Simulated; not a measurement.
## Run report: Ag, single-point calculation

Ag (Fm-3m, 1 atom in the cell), computed with DFT, PBEsol, plane waves, PAW, no spin polarisation.

The structure derives from an entry of the Crystallography Open Database.

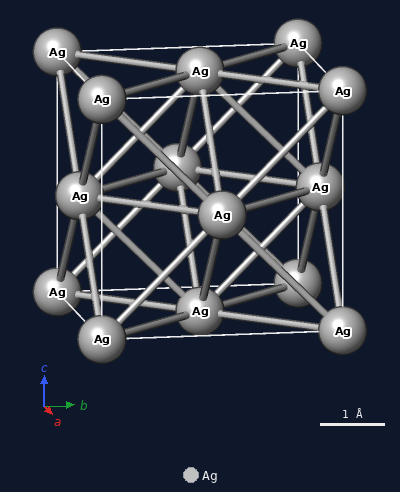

**Figure 1.** The structure as given in the input (ball-and-stick view of the cell 4 times as large as that of the calculation, set on its symmetry axes, seen slightly off an axis).

**The input**
```yaml
crystal:
  lattice:
    - [0.0, 1.9421341985, 1.9421341985]
    - [1.9421341985, 0.0, 1.9421341985]
    - [1.9421341985, 1.9421341985, 0.0]
  atoms:
    - { symbol: Ag, position: [0.0, 0.0, 0.0] }
basis:
  ecutwfc: 420
kpoints:
  mp_grid: { grid: [20, 20, 20] }
hamiltonian:
  xc: pbesol
scf:
  occupations: { method: fermi_dirac, width: 0.15 }
  n_extra_bands: 2
output:
  forces: true
  eigenvalues: true
  stress: true
```

Run on 1 thread of Arm Neoverse V2, 24 GiB of memory available, shared host.

Launch command:
```bash
dft run input.yaml --threads 1 --pin off --max-ram 3072MiB --backend cpu --events-out ev --progress --plain --runs-dir out
```

**What the program printed**
```
scf.n_extra_bands = 2 over 10 filled bands (N_el = 19.0): the run solves 12 bands
Engine: dft, aarch64-unknown-linux-gnu
Pseudopotentials: kind: paw
Pseudopotential: Ag, paw, valence charge 19, recommended cutoff 420 eV (normal), Ag.paw
Functional definition: PBEsol
  exchange = pbesol_x
  correlation = pbesol_c
Crystal: 1 atoms, lattice volume = 14.651 Å³
Basis set: ecut = 420 eV, 283 PW (Γ), exchange–correlation on 40×40×40 points (8 copies of the dense FFT grid, shifted against one another)
Bands: 12, of which v1, the nominal top of the filled ones, is band 10 counted from 1 (9 counted from 0)
Symmetry: 48 space group operations
Space group: Fm-3m (ITA 225), of the structure as read, at distance tolerance 2.4e-5 Å
k-points: 256 of 8000
Non-local potential: Ag, projectors of the file, l = 0: 3, l = 1: 2, l = 2: 2, l = 3: 1
PAW form: soft (Blöchl's): semilocal exchange-correlation on the pseudo side does not see the compensation charge
PAW frozen core: Ag, regenerated for the run's functional, and the local potential with it (the file was generated under x = pbe(κ = 0.804, μ = 0.2195149727645171), c = pbe(β = 0.06672455060314922))
PAW one-centre angular grid: Ag, 590 points (default); XC on 64 Gauss nodes
Initial density: superposition of atomic densities (neutral atoms: chi_scale 0, normalization atom), corrected by the library's trained network
Initial wavefunctions: pseudopotential atomic-orbital guess
Functional: x = pbesol(κ = 0.804, μ = 0.12345679012345678), c = pbesol(β = 0.046)
SCF iter   1: F=—  HF=-7522.143265 eV  |F-HF|=—  |Δ(HF+E_count)|=         —  Δρ=1.09e-2  dr2=1.53e-2  ethr=1.77e-3  ⟨swp⟩=4.2  Hψ=14939  notcnv=0
preconditioner: auto → none  [metal: Δε(μ)=0.042 eV  Ē_g=14.005 eV  σ=0.150 eV  W_gap=0.07  n_scr=8 (ndim 8)  ℏωp=32.2 eV  f_vac=0.000  D(μ)=0.23/eV (n_scr^D=0)  sad-step TF]
SCF iter   2: F=—  HF=-7522.138763 eV  |F-HF|=—  |Δ(HF+E_count)|=   4.50e-3  Δρ=3.21e-3  dr2=1.35e-3  ethr=8.07e-5  ⟨swp⟩=1.9  Hψ=6108  notcnv=0
SCF iter   3: F=—  HF=-7522.138358 eV  |F-HF|=—  |Δ(HF+E_count)|=   4.05e-4  Δρ=9.11e-4  dr2=3.59e-5  ethr=7.09e-6  ⟨swp⟩=2.0  Hψ=4306  notcnv=0
SCF iter   4: F=—  HF=-7522.138360 eV  |F-HF|=—  |Δ(HF+E_count)|=   1.76e-6  Δρ=1.29e-4  dr2=9.13e-7  ethr=1.89e-7  ⟨swp⟩=2.2  Hψ=5459  notcnv=0
iter 5 did not close the SCF: its close was put off for the readings that it lacked (scf_convergence_deferred on its scf_iter line)
SCF iter   5: F=-7522.138360 eV  HF=-7522.138360 eV  |F-HF|=3.34e-9  |Δ(HF+E_count)|=   3.25e-7  Δρ=8.74e-6  dr2=6.53e-9  ethr=4.80e-9  ⟨swp⟩=2.0  Hψ=5465  notcnv=0
SCF iter   6: F=-7522.138360 eV  HF=-7522.138360 eV  |F-HF|=1.27e-11  |Δ(HF+E_count)|=  3.17e-10  Δρ=4.24e-7  dr2=1.72e-11  ethr=3.44e-11  ⟨swp⟩=1.8  Hψ=9542  notcnv=0
SCF 1 converged in 6 iterations: F = -7522.138360 eV  dr2 = 1.72e-11
  greatest PAW one-centre occupation: 1.001 electrons in one spin orbital (limit 2), on the Ag atom at site 0 (counted from 0), in its partial waves of l = 0
SCF converged after 6 iterations
Free energy (F): -7522.138360 eV
Harris-Foulkes:  -7522.138360 eV  (|F-HF|=1.27e-11)
Internal energy: -7522.121416 eV  (E = F + TS)
E sigma→0 (E₀):  -7522.129888 eV
Entropy (-TS):   -0.016944 eV (-16.944 meV/atom)
Fermi energy:    20.962757 eV
--- Per-component energies (eV) ---
  E_band       = -174.906398
  E_kinetic    = 529.979597
  E_local      = -1954.250998  (includes V_loc(G=0)·N_el)
  E_nonlocal   = 81.978017
  E_hartree    = 907.157806
  E_xc         = -185.201012
  E_vxc        = -236.413601  (∫ρ·V_xc dr)
  E_paw        = -3834.173577  (= ΣΔE_a)
  E_vpaw       = -410.515545  (= ΣTr[D̂ρ^β])
  E_aug_tail   = 0.000277  (compensation charges beyond the density's cutoff)
  E_ewald      = -3067.934266
  E_core_change = 0.322739  (= ΣΔE_core)
  E_smearing   = -0.016944  (= −TS)
  E_closure    = 0.000000  (closes the sum)
  Σ components = -7522.138360   (vs F -7522.138360, Δ=0.00e0)
--- Forces (eV/Å), atoms counted from 1 ---
  atom   1  Ag    -0.00000000     0.00000000     0.00000000
  max |Σ_I F_I| component: 5.96e-32 eV/Å
--- Stress (GPa, compression-positive) ---
       22.017357       0.000000      -0.000000
       -0.000000      22.017357      -0.000000
       -0.000000      -0.000000      22.017357
  P = ⅓ Tr σ = 22.0174 GPa (220.174 kbar)
--- Band table (eV; the first three rows and the last of 256) ---
  k-point 0: bands = ["-71.3807", "-34.7286", "-34.7286", "-34.7286", "11.8722", "15.5317", "15.5317", "15.5317", "16.9031", "16.9031", "36.9371", "41.3819"]
  k-point 1: bands = ["-71.3798", "-34.7360", "-34.7297", "-34.7297", "11.9616", "15.5056", "15.5600", "15.5600", "16.8908", "16.8908", "37.0026", "40.7244"]
  k-point 2: bands = ["-71.3773", "-34.7574", "-34.7328", "-34.7328", "12.2216", "15.4399", "15.6362", "15.6362", "16.8633", "16.8633", "37.1118", "39.3461"]
  k-point 255: bands = ["-71.3325", "-34.9263", "-34.9263", "-34.8432", "14.3134", "15.1282", "15.1282", "16.8746", "18.2231", "27.4817", "27.4817", "28.9585"]
```

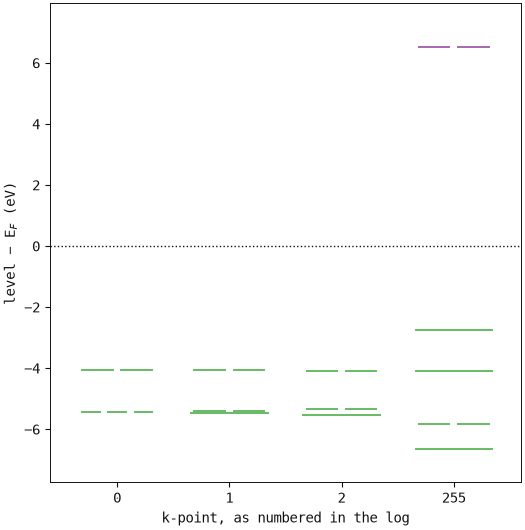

**Figure 2.** Kohn–Sham levels near the Fermi level (dotted) at the few k-points that the log prints; levels within 0.02 eV of each other stand side by side. The system is metallic on the full mesh.

**Results in brief**

| quantity | value |
| --- | --- |
| outcome | converged |
| space group (tolerance 0.01 Å) | Fm-3m (225) |
| electrons treated | 19 |
| free energy | −7522.1384 eV |
| Fermi energy | 20.963 eV |
| gap on the k-point mesh | none (metallic) |
| pressure | 22.02 GPa |
| largest force (length of the vector) | under 0.001 eV/Å |
| wall time | 2 s |
| peak memory | 0.3 GiB |

**Remarks**

Settings chosen away from the usual ones: scf.n_extra_bands set to 2. Results for this metal are sensitive to the k-point mesh. The cell is under a pressure of 22 GPa at this level, so it is not at its equilibrium volume.
